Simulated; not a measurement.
# BGeF (triplet): PBE, BLYP, r2SCAN, PBE0, B3LYP, wB97X-V over vertical spin and charge gaps and displaced geometries, cc-pVDZ

Aim: run BGeF (triplet) with these functionals over vertical spin and charge gaps and displaced geometries, and hold them against the top wave-function level at the same points.

Method: cc-pVDZ, all electrons in the functionals; program: unnamed code, Gaussian basis.

Plan: PBE, BLYP, r2SCAN, PBE0, B3LYP, wB97X-V, at charge 0, triplet; charge 0, singlet; charge 0, quintet; charge 1, doublet; charge 1, quartet; displaced geometry v1; displaced geometry v2 (not every functional at every point).

25 further runs of the same task are left out: 2 for a known fault of the program, 11 that didn't finish, 12 set aside as unsound or not needed. Runs told in other sessions of the task aren't counted.

## Step 1: The geometry

The geometry is a PBE0/def2-TZVP stationary point (not a proven minimum). No spin-orbit coupling is included. The filled d shell of Ge may be among the frozen orbitals whatever the setting's name suggests.

3 atoms, charge 0, spin multiplicity 3.

Atoms are counted from 1 here; the program's logs count them from 0.

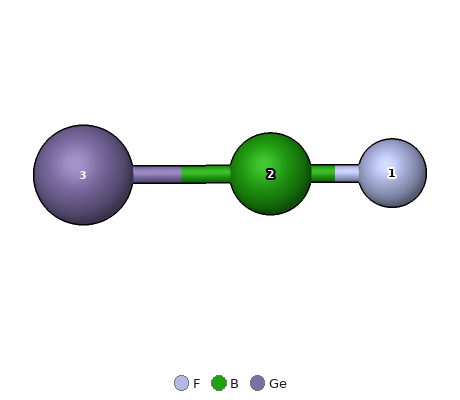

The structure; fluorine light blue, boron green, germanium purple; atoms are numbered from 1 in the order of the file.

Coordinates:

```xyz
3

F     0.0000    0.0000   -1.5107
B     0.0000    0.0000   -0.2302
Ge    0.0000    0.0000    1.7409
```

No dispersion term is added; wB97X-V holds VV10 nonlocal correlation. B3LYP takes the VWN-RPA correlation.

The geometry shown and the zero of energy belong to the point charge 0, triplet. The yardstick, UCCSDT(Q), and other wave-function levels (R restricted, U unrestricted, valence and pair active spaces) come from earlier runs.

## Step 2: PBE, charge 0, triplet

Input file in.yaml:

```yaml
crystal:
  periodic: [false, false, false]
  atoms:
    - {symbol: F, position_ang: [0.000000, 0.000000, -1.510700]}
    - {symbol: B, position_ang: [0.000000, 0.000000, -0.230200]}
    - {symbol: Ge, position_ang: [0.000000, 0.000000, 1.740900]}
basis:
  gaussian: {orbitals: cc-pVDZ}
magnetization: {spin_polarized: true, initial_magnetization: 2}
hamiltonian: {xc: {name: PBE}}
output: {orbitals: {seedname: orbitals}}
```

Launch:

```console
$ dft run in.yaml --threads 1 --pin off --events-out ev --progress --plain --max-ram 2393MiB
```

Output, cut to the lines that bear on the results:

```text
Functional definition: PBE
  name "PBE"
  cite "Perdew, Burke & Ernzerhof, Phys. Rev. Lett. 77, 3865 (1996) doi:10.1103/PhysRevLett.77.3865"
  parent pbe
[...]
665 factors; their error is unknown
[...]
mean field -59897.50401897 eV, -2201.1926727107 hartree, gradient 9.7e-6 eV, S^2 2.004763; 0 other end points of the search recorded, 0 dependent functions left out
reference -59897.50404728 eV, -2201.1926737512 hartree; 24, 22 occupied and 31, 33 virtual orbitals, 665 factors
Total energy: -59897.50404728 eV, -2201.1926737512 hartree
```

Run time: 1.4 s. Hardware: 1 thread of Arm Neoverse V1, shared host.

From the report: ⟨S²⟩ of the determinant 2.005 (pure triplet: 2.00).

## Step 3: PBE, charge 0, singlet

Edit in.yaml of step 2 so:

```diff
@@ -8,3 +8,3 @@
   gaussian: {orbitals: cc-pVDZ}
-magnetization: {spin_polarized: true, initial_magnetization: 2}
+magnetization: {spin_polarized: true, initial_magnetization: 0}
 hamiltonian: {xc: {name: PBE}}
```

The command is unchanged.

Output, cut to the lines that bear on the results:

```text
Functional definition: PBE
  name "PBE"
  cite "Perdew, Burke & Ernzerhof, Phys. Rev. Lett. 77, 3865 (1996) doi:10.1103/PhysRevLett.77.3865"
  parent pbe
[...]
665 factors; their error is unknown
[...]
mean field -59897.27691106 eV, -2201.1843266490 hartree, gradient 5.2e-5 eV, S^2 1.003910; 8 other end points of the search recorded, 0 dependent functions left out
reference -59897.27693785 eV, -2201.1843276334 hartree; 23, 23 occupied and 32, 32 virtual orbitals, 665 factors
Total energy: -59897.27693785 eV, -2201.1843276334 hartree
```

Run time: 7 s. Hardware: 1 thread of Arm Neoverse V1, shared host.

From the report: ⟨S²⟩ of the determinant 1.004 (pure singlet: 0.00). The determinant of PBE (⟨S²⟩ 1.00) is far from a pure spin state, so its energy mixes those of several spin states; that is harmless only where they are near-degenerate.

From charge 0, triplet: +227.1 meV.

## Step 4: PBE, charge 0, quintet

Edit in.yaml of step 3 so:

```diff
@@ -8,3 +8,3 @@
   gaussian: {orbitals: cc-pVDZ}
-magnetization: {spin_polarized: true, initial_magnetization: 0}
+magnetization: {spin_polarized: true, initial_magnetization: 4}
 hamiltonian: {xc: {name: PBE}}
```

The command is unchanged.

Output, cut to the lines that bear on the results:

```text
Functional definition: PBE
  name "PBE"
  cite "Perdew, Burke & Ernzerhof, Phys. Rev. Lett. 77, 3865 (1996) doi:10.1103/PhysRevLett.77.3865"
  parent pbe
[...]
665 factors; their error is unknown
[...]
mean field -59892.77850665 eV, -2201.0190133361 hartree, gradient 3.1e-5 eV, S^2 6.004527; 4 other end points of the search recorded, 0 dependent functions left out
reference -59892.77853768 eV, -2201.0190144763 hartree; 25, 21 occupied and 30, 34 virtual orbitals, 665 factors
Total energy: -59892.77853768 eV, -2201.0190144763 hartree
```

Run time: 3.6 s. Hardware: 1 thread of Arm Neoverse V1, shared host.

From the report: ⟨S²⟩ of the determinant 6.005 (pure quintet: 6.00).

From charge 0, triplet: +4725.5 meV.

## Step 5: PBE, charge 1, doublet

Edit in.yaml of step 4 so:

```diff
@@ -8,3 +8,4 @@
   gaussian: {orbitals: cc-pVDZ}
-magnetization: {spin_polarized: true, initial_magnetization: 4}
+total_charge: 1
+magnetization: {spin_polarized: true, initial_magnetization: 1}
 hamiltonian: {xc: {name: PBE}}
```

Same command.

Output, cut to the lines that bear on the results:

```text
Functional definition: PBE
  name "PBE"
  cite "Perdew, Burke & Ernzerhof, Phys. Rev. Lett. 77, 3865 (1996) doi:10.1103/PhysRevLett.77.3865"
  parent pbe
[...]
665 factors; their error is unknown
[...]
mean field -59889.21239677 eV, -2200.8879612150 hartree, gradient 5.6e-6 eV, S^2 0.752324; 2 other end points of the search recorded, 0 dependent functions left out
reference -59889.21242587 eV, -2200.8879622845 hartree; 23, 22 occupied and 32, 33 virtual orbitals, 665 factors
Total energy: -59889.21242587 eV, -2200.8879622845 hartree
```

It took 2 s on 1 thread of Arm Neoverse V1, shared host.

From the report: ⟨S²⟩ of the determinant 0.752 (pure doublet: 0.75).

From charge 0, triplet: +8291.6 meV.

## Step 6: PBE, charge 1, quartet

Edit in.yaml of step 5 so:

```diff
@@ -9,3 +9,3 @@
 total_charge: 1
-magnetization: {spin_polarized: true, initial_magnetization: 1}
+magnetization: {spin_polarized: true, initial_magnetization: 3}
 hamiltonian: {xc: {name: PBE}}
```

Launched as before.

Output, cut to the lines that bear on the results:

```text
Functional definition: PBE
  name "PBE"
  cite "Perdew, Burke & Ernzerhof, Phys. Rev. Lett. 77, 3865 (1996) doi:10.1103/PhysRevLett.77.3865"
  parent pbe
[...]
665 factors; their error is unknown
[...]
mean field -59887.58198232 eV, -2200.8280445894 hartree, gradient 3.7e-5 eV, S^2 3.753409; 0 other end points of the search recorded, 0 dependent functions left out
reference -59887.58201310 eV, -2200.8280457204 hartree; 24, 21 occupied and 31, 34 virtual orbitals, 665 factors
Total energy: -59887.58201310 eV, -2200.8280457204 hartree
```

It took 1.4 s on 1 thread of Arm Neoverse V1, shared host.

From the report: ⟨S²⟩ of the determinant 3.753 (pure quartet: 3.75).

From charge 0, triplet: +9922.0 meV.

## Step 7: PBE, displaced geometry v1

Input file in.yaml:

```yaml
crystal:
  periodic: [false, false, false]
  atoms:
    - {symbol: F, position_ang: [-0.015433, -0.009008, -1.489060]}
    - {symbol: B, position_ang: [-0.016266, -0.025151, -0.219713]}
    - {symbol: Ge, position_ang: [0.031698, 0.034159, 1.708773]}
basis:
  gaussian: {orbitals: cc-pVDZ}
magnetization: {spin_polarized: true, initial_magnetization: 2}
hamiltonian: {xc: {name: PBE}}
output: {orbitals: {seedname: orbitals}}
```

Same command.

Output, cut to the lines that bear on the results:

```text
Functional definition: PBE
  name "PBE"
  cite "Perdew, Burke & Ernzerhof, Phys. Rev. Lett. 77, 3865 (1996) doi:10.1103/PhysRevLett.77.3865"
  parent pbe
[...]
665 factors; their error is unknown
[...]
mean field -59897.45204840 eV, -2201.1907628276 hartree, gradient 2.8e-5 eV, S^2 2.004764; 0 other end points of the search recorded, 0 dependent functions left out
reference -59897.45207655 eV, -2201.1907638621 hartree; 24, 22 occupied and 31, 33 virtual orbitals, 665 factors
Total energy: -59897.45207655 eV, -2201.1907638621 hartree
```

Run time: 1.4 s. Hardware: 1 thread of Arm Neoverse V1, shared host.

From the report: ⟨S²⟩ of the determinant 2.005 (pure triplet: 2.00).

From charge 0, triplet: +52.0 meV.

## Step 8: PBE, displaced geometry v2

Input file in.yaml:

```yaml
crystal:
  periodic: [false, false, false]
  atoms:
    - {symbol: F, position_ang: [0.084376, 0.005225, -1.515702]}
    - {symbol: B, position_ang: [-0.080498, 0.013599, -0.223609]}
    - {symbol: Ge, position_ang: [-0.003878, -0.018825, 1.739311]}
basis:
  gaussian: {orbitals: cc-pVDZ}
magnetization: {spin_polarized: true, initial_magnetization: 2}
hamiltonian: {xc: {name: PBE}}
output: {orbitals: {seedname: orbitals}}
```

The command is unchanged.

Output, cut to the lines that bear on the results:

```text
Functional definition: PBE
  name "PBE"
  cite "Perdew, Burke & Ernzerhof, Phys. Rev. Lett. 77, 3865 (1996) doi:10.1103/PhysRevLett.77.3865"
  parent pbe
[...]
665 factors; their error is unknown
[...]
mean field -59897.49960838 eV, -2201.1925106244 hartree, gradient 3.9e-5 eV, S^2 2.005024; 0 other end points of the search recorded, 0 dependent functions left out
reference -59897.49963678 eV, -2201.1925116682 hartree; 24, 22 occupied and 31, 33 virtual orbitals, 665 factors
Total energy: -59897.49963678 eV, -2201.1925116682 hartree
```

Wall time 1.4 s (1 thread of Arm Neoverse V1, shared host).

From the report: ⟨S²⟩ of the determinant 2.005 (pure triplet: 2.00).

From charge 0, triplet: +4.4 meV.

## Step 9: BLYP, charge 0, triplet

Input file in.yaml:

```yaml
crystal:
  periodic: [false, false, false]
  atoms:
    - {symbol: F, position_ang: [0.000000, 0.000000, -1.510700]}
    - {symbol: B, position_ang: [0.000000, 0.000000, -0.230200]}
    - {symbol: Ge, position_ang: [0.000000, 0.000000, 1.740900]}
basis:
  gaussian: {orbitals: cc-pVDZ}
magnetization: {spin_polarized: true, initial_magnetization: 2}
hamiltonian: {xc: {name: BLYP}}
```

Launched as before.

Output, cut to the lines that bear on the results:

```text
Functional definition: BLYP
  name "BLYP"
  cite "Becke, Phys. Rev. A 38, 3098 (1988) doi:10.1103/PhysRevA.38.3098"
  cite "Lee, Yang & Parr, Phys. Rev. B 37, 785 (1988) doi:10.1103/PhysRevB.37.785"
[...]
665 factors; their error is unknown
[...]
mean field -59910.91259479 eV, -2201.6854287834 hartree, gradient 9.3e-6 eV, S^2 2.003211; 0 other end points of the search recorded, 0 dependent functions left out
reference -59910.91283829 eV, -2201.6854377321 hartree; 24, 22 occupied and 31, 33 virtual orbitals, 665 factors
Total energy: -59910.91283829 eV, -2201.6854377321 hartree
```

Wall time 1.3 s (1 thread of Arm Neoverse V1, shared host).

From the report: ⟨S²⟩ of the determinant 2.003 (pure triplet: 2.00).

## Step 10: BLYP, charge 1, quartet

Edit in.yaml of step 9 so:

```diff
@@ -8,3 +8,4 @@
   gaussian: {orbitals: cc-pVDZ}
-magnetization: {spin_polarized: true, initial_magnetization: 2}
+total_charge: 1
+magnetization: {spin_polarized: true, initial_magnetization: 3}
 hamiltonian: {xc: {name: BLYP}}
```

The command is unchanged.

Output, cut to the lines that bear on the results:

```text
Functional definition: BLYP
  name "BLYP"
  cite "Becke, Phys. Rev. A 38, 3098 (1988) doi:10.1103/PhysRevA.38.3098"
  cite "Lee, Yang & Parr, Phys. Rev. B 37, 785 (1988) doi:10.1103/PhysRevB.37.785"
[...]
665 factors; their error is unknown
[...]
mean field -59900.97930846 eV, -2201.3203872438 hartree, gradient 2.1e-5 eV, S^2 3.752495; 0 other end points of the search recorded, 0 dependent functions left out
reference -59900.97955262 eV, -2201.3203962164 hartree; 24, 21 occupied and 31, 34 virtual orbitals, 665 factors
Total energy: -59900.97955262 eV, -2201.3203962164 hartree
```

Run time: 1.2 s. Hardware: 1 thread of Arm Neoverse V1, shared host.

From the report: ⟨S²⟩ of the determinant 3.752 (pure quartet: 3.75).

From charge 0, triplet: +9933.3 meV.

## Step 11: BLYP, displaced geometry v1

Input file in.yaml:

```yaml
crystal:
  periodic: [false, false, false]
  atoms:
    - {symbol: F, position_ang: [-0.015433, -0.009008, -1.489060]}
    - {symbol: B, position_ang: [-0.016266, -0.025151, -0.219713]}
    - {symbol: Ge, position_ang: [0.031698, 0.034159, 1.708773]}
basis:
  gaussian: {orbitals: cc-pVDZ}
magnetization: {spin_polarized: true, initial_magnetization: 2}
hamiltonian: {xc: {name: BLYP}}
```

Launched as before.

Output, cut to the lines that bear on the results:

```text
Functional definition: BLYP
  name "BLYP"
  cite "Becke, Phys. Rev. A 38, 3098 (1988) doi:10.1103/PhysRevA.38.3098"
  cite "Lee, Yang & Parr, Phys. Rev. B 37, 785 (1988) doi:10.1103/PhysRevB.37.785"
[...]
665 factors; their error is unknown
[...]
mean field -59910.85128533 eV, -2201.6831757024 hartree, gradient 6.8e-5 eV, S^2 2.003200; 0 other end points of the search recorded, 0 dependent functions left out
reference -59910.85152842 eV, -2201.6831846356 hartree; 24, 22 occupied and 31, 33 virtual orbitals, 665 factors
Total energy: -59910.85152842 eV, -2201.6831846356 hartree
```

Wall time 1.4 s (1 thread of Arm Neoverse V1, shared host).

From the report: ⟨S²⟩ of the determinant 2.003 (pure triplet: 2.00).

From charge 0, triplet: +61.3 meV.

## Step 12: r2SCAN, charge 0, triplet

Input file in.yaml:

```yaml
crystal:
  periodic: [false, false, false]
  atoms:
    - {symbol: F, position_ang: [0.000000, 0.000000, -1.510700]}
    - {symbol: B, position_ang: [0.000000, 0.000000, -0.230200]}
    - {symbol: Ge, position_ang: [0.000000, 0.000000, 1.740900]}
basis:
  gaussian: {orbitals: cc-pVDZ}
magnetization: {spin_polarized: true, initial_magnetization: 2}
hamiltonian: {xc: {name: r2SCAN}}
output: {forces: true}
```

Same command.

Output:

```text
Functional definition: r2SCAN
  name "r2SCAN"
  cite "Furness, Kaplan, Ning, Perdew & Sun, J. Phys. Chem. Lett. 11, 8208 (2020) doi:10.1021/acs.jpclett.0c02405"
  cite "Furness, Kaplan, Ning, Perdew & Sun, J. Phys. Chem. Lett. 11, 9248 (2020) doi:10.1021/acs.jpclett.0c03077"
  parent r2scan
  parameter k0 = 0.174
  parameter k1 = 0.065
  parameter a1 = 4.9479
  exchange = r2scan_x(k0 = k0, k1 = k1, a1 = a1)
  correlation = r2scan_c
665 factors; their error is unknown
mean field evaluation 1: about -59906.9564 eV, gradient 1.4e1 eV
mean field evaluation 2: about -59905.7339 eV, gradient 2.2e1 eV
mean field evaluation 4: about -59907.7827 eV, gradient 5.8e-1 eV
mean field evaluation 8: about -59907.7693 eV, gradient 5.0e-2 eV
mean field -59907.76931540 eV, -2201.5699153964 hartree, gradient 3.5e-5 eV, S^2 2.011348; 0 other end points of the search recorded, 0 dependent functions left out
the calculation of the forces begins
reference -59907.76932491 eV, -2201.5699157460 hartree; 24, 22 occupied and 31, 33 virtual orbitals, 665 factors
Total energy: -59907.76932491 eV, -2201.5699157460 hartree
Atom 0 at     0.000000     0.000000    -1.510700 Å, force    -0.000000    -0.000000    -0.927582 eV/Å
Atom 1 at     0.000000     0.000000    -0.230200 Å, force     0.000000     0.000000     0.798760 eV/Å
Atom 2 at     0.000000     0.000000     1.740900 Å, force    -0.000000    -0.000000     0.128822 eV/Å
Dipole moment:    -0.000000     0.000000    -0.209751 e Å
```

Wall time 3.9 s (1 thread of Arm Neoverse V1, shared host).

From the report: ⟨S²⟩ of the determinant 2.011 (pure triplet: 2.00).

## Step 13: r2SCAN, charge 0, singlet

Edit in.yaml of step 12 so:

```diff
@@ -8,3 +8,3 @@
   gaussian: {orbitals: cc-pVDZ}
-magnetization: {spin_polarized: true, initial_magnetization: 2}
+magnetization: {spin_polarized: true, initial_magnetization: 0}
 hamiltonian: {xc: {name: r2SCAN}}
```

Same command.

Output:

```text
Functional definition: r2SCAN
  name "r2SCAN"
  cite "Furness, Kaplan, Ning, Perdew & Sun, J. Phys. Chem. Lett. 11, 8208 (2020) doi:10.1021/acs.jpclett.0c02405"
  cite "Furness, Kaplan, Ning, Perdew & Sun, J. Phys. Chem. Lett. 11, 9248 (2020) doi:10.1021/acs.jpclett.0c03077"
  parent r2scan
  parameter k0 = 0.174
  parameter k1 = 0.065
  parameter a1 = 4.9479
  exchange = r2scan_x(k0 = k0, k1 = k1, a1 = a1)
  correlation = r2scan_c
665 factors; their error is unknown
mean field evaluation 1: about -59906.0187 eV, gradient 1.4e1 eV
mean field evaluation 2: about -59904.2940 eV, gradient 2.4e1 eV
mean field evaluation 4: about -59906.5947 eV, gradient 3.7e0 eV
mean field evaluation 8: about -59906.6997 eV, gradient 1.6e0 eV
mean field evaluation 16: about -59905.7599 eV, gradient 1.5e1 eV
mean field evaluation 32: about -59907.5800 eV, gradient 3.8e-4 eV
mean field evaluation 64: about -59907.5800 eV, gradient 2.9e-5 eV
mean field -59907.57998882 eV, -2201.5629577729 hartree, gradient 2.3e-5 eV, S^2 1.008555; 6 other end points of the search recorded, 0 dependent functions left out
the calculation of the forces begins
reference -59907.57999806 eV, -2201.5629581124 hartree; 23, 23 occupied and 32, 32 virtual orbitals, 665 factors
Total energy: -59907.57999806 eV, -2201.5629581124 hartree
Atom 0 at     0.000000     0.000000    -1.510700 Å, force    -0.000000    -0.000000    -0.960769 eV/Å
Atom 1 at     0.000000     0.000000    -0.230200 Å, force     0.000000     0.000000     0.756956 eV/Å
Atom 2 at     0.000000     0.000000     1.740900 Å, force    -0.000000    -0.000000     0.203812 eV/Å
Dipole moment:    -0.000000     0.000000    -0.199913 e Å
```

Wall time 18 s (1 thread of Arm Neoverse V1, shared host).

From the report: ⟨S²⟩ of the determinant 1.009 (pure singlet: 0.00). The determinant of r2SCAN (⟨S²⟩ 1.01) is far from a pure spin state, so its energy mixes those of several spin states; that is harmless only where they are near-degenerate.

From charge 0, triplet: +189.3 meV.

## Step 14: r2SCAN, charge 0, quintet

Edit in.yaml of step 13 so:

```diff
@@ -8,3 +8,3 @@
   gaussian: {orbitals: cc-pVDZ}
-magnetization: {spin_polarized: true, initial_magnetization: 0}
+magnetization: {spin_polarized: true, initial_magnetization: 4}
 hamiltonian: {xc: {name: r2SCAN}}
```

Launched as before.

Output:

```text
Functional definition: r2SCAN
  name "r2SCAN"
  cite "Furness, Kaplan, Ning, Perdew & Sun, J. Phys. Chem. Lett. 11, 8208 (2020) doi:10.1021/acs.jpclett.0c02405"
  cite "Furness, Kaplan, Ning, Perdew & Sun, J. Phys. Chem. Lett. 11, 9248 (2020) doi:10.1021/acs.jpclett.0c03077"
  parent r2scan
  parameter k0 = 0.174
  parameter k1 = 0.065
  parameter a1 = 4.9479
  exchange = r2scan_x(k0 = k0, k1 = k1, a1 = a1)
  correlation = r2scan_c
665 factors; their error is unknown
mean field evaluation 1: about -59901.4699 eV, gradient 1.7e1 eV
mean field evaluation 2: about -59899.3738 eV, gradient 2.5e1 eV
mean field evaluation 4: about -59903.2293 eV, gradient 2.8e0 eV
mean field evaluation 8: about -59903.2745 eV, gradient 2.3e-2 eV
mean field evaluation 16: about -59903.2523 eV, gradient 2.8e-5 eV
mean field evaluation 32: about -59901.8280 eV, gradient 9.7e-1 eV
mean field -59903.25227483 eV, -2201.4039172173 hartree, gradient 2.8e-5 eV, S^2 6.010114; 4 other end points of the search recorded, 0 dependent functions left out
the calculation of the forces begins
reference -59903.25228480 eV, -2201.4039175837 hartree; 25, 21 occupied and 30, 34 virtual orbitals, 665 factors
Total energy: -59903.25228480 eV, -2201.4039175837 hartree
Atom 0 at     0.000000     0.000000    -1.510700 Å, force    -0.000000    -0.000000    -2.935995 eV/Å
Atom 1 at     0.000000     0.000000    -0.230200 Å, force     0.000000     0.000000     1.950602 eV/Å
Atom 2 at     0.000000     0.000000     1.740900 Å, force    -0.000000    -0.000000     0.985393 eV/Å
Dipole moment:    -0.000000     0.000000     0.259254 e Å
```

Run time: 11 s. Hardware: 1 thread of Arm Neoverse V1, shared host.

From the report: ⟨S²⟩ of the determinant 6.010 (pure quintet: 6.00).

From charge 0, triplet: +4517.0 meV.

## Step 15: r2SCAN, charge 1, doublet

Edit in.yaml of step 14 so:

```diff
@@ -8,3 +8,4 @@
   gaussian: {orbitals: cc-pVDZ}
-magnetization: {spin_polarized: true, initial_magnetization: 4}
+total_charge: 1
+magnetization: {spin_polarized: true, initial_magnetization: 1}
 hamiltonian: {xc: {name: r2SCAN}}
```

The command is unchanged.

Output:

```text
Functional definition: r2SCAN
  name "r2SCAN"
  cite "Furness, Kaplan, Ning, Perdew & Sun, J. Phys. Chem. Lett. 11, 8208 (2020) doi:10.1021/acs.jpclett.0c02405"
  cite "Furness, Kaplan, Ning, Perdew & Sun, J. Phys. Chem. Lett. 11, 9248 (2020) doi:10.1021/acs.jpclett.0c03077"
  parent r2scan
  parameter k0 = 0.174
  parameter k1 = 0.065
  parameter a1 = 4.9479
  exchange = r2scan_x(k0 = k0, k1 = k1, a1 = a1)
  correlation = r2scan_c
665 factors; their error is unknown
mean field evaluation 1: about -59888.2443 eV, gradient 5.4e1 eV
mean field evaluation 2: about -59684.2930 eV, gradient 1.7e2 eV
mean field evaluation 4: about -59898.9824 eV, gradient 6.7e0 eV
mean field evaluation 8: about -59899.2981 eV, gradient 3.7e-2 eV
mean field evaluation 16: about -59899.2819 eV, gradient 1.2e-5 eV
mean field evaluation 32: about -59899.0612 eV, gradient 4.3e0 eV
mean field -59899.28187496 eV, -2201.2580077133 hartree, gradient 1.1e-5 eV, S^2 0.755326; 4 other end points of the search recorded, 0 dependent functions left out
the calculation of the forces begins
reference -59899.28188499 eV, -2201.2580080820 hartree; 23, 22 occupied and 32, 33 virtual orbitals, 665 factors
Total energy: -59899.28188499 eV, -2201.2580080820 hartree
Atom 0 at     0.000000     0.000000    -1.510700 Å, force    -0.000000    -0.000000     1.237574 eV/Å
Atom 1 at     0.000000     0.000000    -0.230200 Å, force     0.000000     0.000000    -3.721569 eV/Å
Atom 2 at     0.000000     0.000000     1.740900 Å, force    -0.000000    -0.000000     2.483994 eV/Å
Dipole moment:    -0.000000     0.000000    -0.083121 e Å
```

Wall time 7.5 s (1 thread of Arm Neoverse V1, shared host).

From the report: ⟨S²⟩ of the determinant 0.755 (pure doublet: 0.75).

From charge 0, triplet: +8487.4 meV.

[end of part 1 of 3]
